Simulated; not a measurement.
## Single-point calculation of Na2S

Na2S (Fm-3m, 3 atoms in the cell), computed with DFT PBEsol, scalar-relativistic, plane waves, PAW, no spin polarisation.

The structure derives from an entry of the Crystallography Open Database. It belongs to a series of runs on one base structure; here: volume 23.299 Å³/atom.

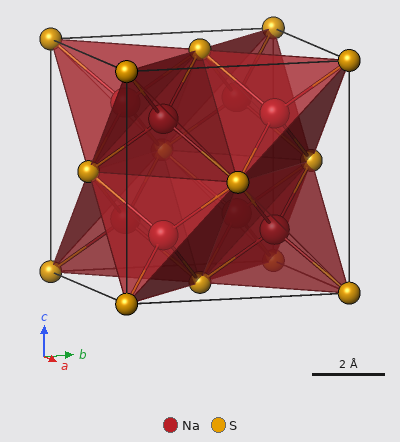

Fig. 1: The input geometry (polyhedral view of the cell 4 times as large as that of the calculation, set on its symmetry axes, seen slightly off an axis; polyhedra are completed across the faces of the cell). An atom can appear more than once, as a periodic image.

## Input file
```yaml
crystal:
  lattice:
    - [0.0, 3.2694696573, 3.2694696573]
    - [3.2694696573, 0.0, 3.2694696573]
    - [3.2694696573, 3.2694696573, 0.0]
  atoms:
    - { symbol: Na, position: [0.25, 0.25, 0.25] }
    - { symbol: Na, position: [0.75, 0.75, 0.75] }
    - { symbol: S, position: [0.0, 0.0, 0.0] }
basis:
  ecutwfc: 420
  ecutrho_ratio: 4
kpoints:
  mp_grid: { grid: [10, 10, 10] }
hamiltonian:
  xc: pbesol
scf:
  occupations: { method: gaussian, width: 0.05 }
output:
  forces: true
  stress: true
  eigenvalues: true
```

Hardware: 8 threads of Arm Neoverse V2, 24 GiB of memory available, shared host.

Launch command:
```bash
dft run input.yaml --threads 8 --pin off --max-ram 15360MiB --backend cpu --events-out ev --progress --plain --runs-dir out
```

## The program's output
```
Engine: dft, aarch64-unknown-linux-gnu
Pseudopotentials: kind: paw
Pseudopotential: Na, paw, valence charge 9, recommended cutoff 420 eV (normal), Na.paw
Pseudopotential: S, paw, valence charge 6, recommended cutoff 420 eV (normal), S.paw
Functional definition: PBEsol
  exchange = pbesol_x
  correlation = pbesol_c
Crystal: 3 atoms, lattice volume = 69.898 Å³
Basis set: ecut = 420 eV, 1363 PW (Γ), exchange–correlation on 64×64×64 points (8 copies of the dense FFT grid, shifted against one another)
Bands: 16, of which v1, the nominal top of the filled ones, is band 12 counted from 1 (11 counted from 0)
Symmetry: 48 space group operations
Space group: Fm-3m (ITA 225), of the structure as read, at distance tolerance 4.1e-5 Å
k-points: 47 of 1000
Non-local potential: Na, projectors of the file, l = 0: 3, l = 1: 2, l = 2: 1
Non-local potential: S, projectors of the file, l = 0: 2, l = 1: 2, l = 2: 2
PAW form: soft (Blöchl's): semilocal exchange-correlation on the pseudo side does not see the compensation charge
PAW frozen core: Na, regenerated for the run's functional, and the local potential with it (the file was generated under x = pbe(κ = 0.804, μ = 0.2195149727645171), c = pbe(β = 0.06672455060314922))
PAW frozen core: S, regenerated for the run's functional, and the local potential with it (the file was generated under x = pbe(κ = 0.804, μ = 0.2195149727645171), c = pbe(β = 0.06672455060314922))
PAW one-centre angular grid: Na, 110 points (default); XC on 64 Gauss nodes
PAW one-centre angular grid: S, 110 points (default); XC on 64 Gauss nodes
Initial density: superposition of atomic densities (neutral atoms: chi_scale 0, normalization atom), corrected by the library's trained network
Initial wavefunctions: pseudopotential atomic-orbital guess
Functional: x = pbesol(κ = 0.804, μ = 0.12345679012345678), c = pbesol(β = 0.046)
SCF iter   1: F=—  HF=-3839.850648 eV  |F-HF|=—  |Δ(HF+E_count)|=         —  Δρ=3.40e-3  dr2=1.23e-2  ethr=1.77e-3  ⟨swp⟩=5.1  Hψ=3598  notcnv=0
preconditioner: auto → none  [insulator: Δε(μ)=2.302 eV  Ē_g=9.424 eV  σ=0.050 eV  W_gap=1.00  n_scr=14 (ndim 8)  ℏωp=12.6 eV  f_vac=0.119  D(μ)=0.00/eV (n_scr^D=0)  ε∞_Penn≈2.8]
SCF iter   2: F=—  HF=-3839.844086 eV  |F-HF|=—  |Δ(HF+E_count)|=   6.56e-3  Δρ=8.34e-4  dr2=3.66e-4  ethr=5.11e-5  ⟨swp⟩=2.0  Hψ=1434  notcnv=0
SCF iter   3: F=—  HF=-3839.844062 eV  |F-HF|=—  |Δ(HF+E_count)|=   2.44e-5  Δρ=2.80e-4  dr2=4.30e-5  ethr=1.53e-6  ⟨swp⟩=2.1  Hψ=1077  notcnv=0
SCF iter   4: F=—  HF=-3839.843998 eV  |F-HF|=—  |Δ(HF+E_count)|=   6.38e-5  Δρ=6.13e-5  dr2=1.92e-6  ethr=1.79e-7  ⟨swp⟩=2.7  Hψ=977  notcnv=0
iter 5 did not close the SCF: its close was put off for the readings that it lacked (scf_convergence_deferred on its scf_iter line)
SCF iter   5: F=-3839.843998 eV  HF=-3839.843998 eV  |F-HF|=2.66e-8  |Δ(HF+E_count)|=   4.95e-7  Δρ=5.83e-6  dr2=3.74e-8  ethr=7.99e-9  ⟨swp⟩=2.0  Hψ=1195  notcnv=0
SCF iter   6: F=-3839.843998 eV  HF=-3839.843998 eV  |F-HF|=1.30e-8  |Δ(HF+E_count)|=   4.40e-8  Δρ=3.57e-6  dr2=1.69e-8  ethr=1.56e-10  ⟨swp⟩=2.0  Hψ=2498  notcnv=0
SCF 1 converged in 6 iterations: F = -3839.843998 eV  dr2 = 1.69e-8
  greatest PAW one-centre occupation: 0.999 electrons in one spin orbital (limit 2), on the Na atom at site 1 (counted from 0), in its partial waves of l = 0
```

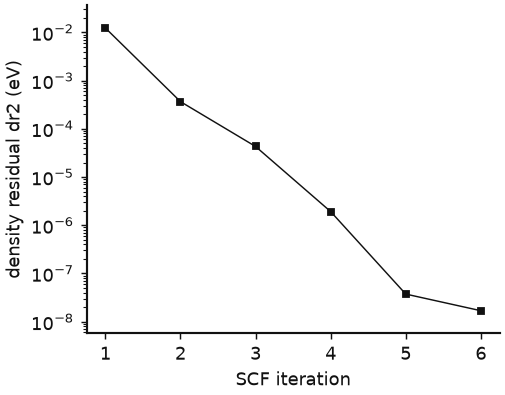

Fig. 2: Convergence of the self-consistent field: density residual dr2 against the SCF iteration. The residual falls at every step.

```
SCF converged after 6 iterations
Free energy (F): -3839.843998 eV
Harris-Foulkes:  -3839.843998 eV  (|F-HF|=1.30e-8)
Internal energy: -3839.843998 eV  (E = F + TS)
E sigma→0 (E₀):  -3839.843998 eV
Fermi energy:    3.147590 eV
--- Per-component energies (eV) ---
  E_band       = -441.178773
  E_kinetic    = 349.113737
  E_local      = -2820.088607  (includes V_loc(G=0)·N_el)
  E_nonlocal   = 260.366298
  E_hartree    = 1019.967414
  E_xc         = -173.765926
  E_vxc        = -187.814591  (∫ρ·V_xc dr)
  E_paw        = -1090.950656  (= ΣΔE_a)
  E_vpaw       = -82.688653  (= ΣTr[D̂ρ^β])
  E_aug_tail   = -0.000040  (compensation charges beyond the density's cutoff)
  E_ewald      = -1384.657554
  E_core_change = 0.171337  (= ΣΔE_core)
  E_smearing   = -0.000000  (= −TS)
  E_closure    = -0.000000  (closes the sum)
  Σ components = -3839.843998   (vs F -3839.843998, Δ=0.00e0)
--- Forces (eV/Å), atoms counted from 1 ---
  atom   1  Na    -0.00000000     0.00000000    -0.00000000
  atom   2  Na    -0.00000000    -0.00000000     0.00000000
  atom   3  S     -0.00000000     0.00000000     0.00000000
  max |Σ_I F_I| component: 1.85e-17 eV/Å
--- Stress (GPa, compression-positive) ---
       -0.486127       0.000000       0.000000
        0.000000      -0.486127       0.000000
       -0.000000      -0.000000      -0.486127
  P = ⅓ Tr σ = -0.4861 GPa (-4.861 kbar)
--- Band table (eV; the first three rows and the last of 47) ---
  k-point 0: bands = ["-47.9995", "-47.9874", "-20.1123", "-20.1123", "-20.1123", "-20.0572", "-20.0572", "-20.0572", "-8.1645", "1.9606", "1.9606", "1.9606", "4.3335", "9.6052", "9.6052", "9.6052"]
  k-point 1: bands = ["-47.9992", "-47.9877", "-20.1114", "-20.1110", "-20.1110", "-20.0593", "-20.0586", "-20.0586", "-8.1419", "1.6960", "1.9469", "1.9469", "4.6650", "9.4603", "9.6757", "9.6757"]
  k-point 2: bands = ["-47.9983", "-47.9885", "-20.1089", "-20.1073", "-20.1073", "-20.0650", "-20.0628", "-20.0628", "-8.0816", "1.1843", "1.9122", "1.9122", "5.3502", "9.1178", "9.6552", "9.6552"]
  k-point 46: bands = ["-47.9940", "-47.9927", "-20.1350", "-20.1280", "-20.0983", "-20.0754", "-20.0475", "-20.0453", "-7.8381", "0.7762", "1.0867", "1.3739", "6.5011", "8.7520", "9.3519", "9.5007"]
```

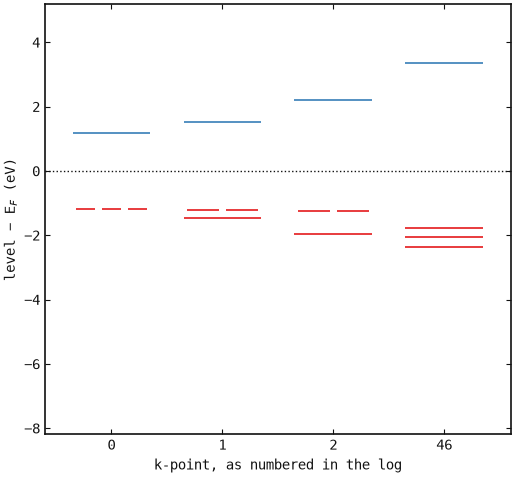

Fig. 3: Kohn–Sham levels near the Fermi level (dotted) at the few k-points that the log prints; levels within 0.02 eV of each other stand side by side. Among these points the highest filled and lowest empty levels are 2.37 eV apart, which is the gap on the mesh.

## Summary

- outcome: converged
- space group (tolerance 0.01 Å): Fm-3m (225)
- electrons treated: 24
- free energy: −3839.8440 eV
- Fermi energy: 3.148 eV
- gap on the k-point mesh: 2.37 eV
- pressure: −0.49 GPa
- largest force (length of the vector): under 0.001 eV/Å
- peak memory: 0.37 GiB

Run time: the PBEsol single point behind this (3 atoms in its input) took 0.47 s (wall time) on 8 threads of Arm Neoverse V2. The machine was shared, and the program was a development build.
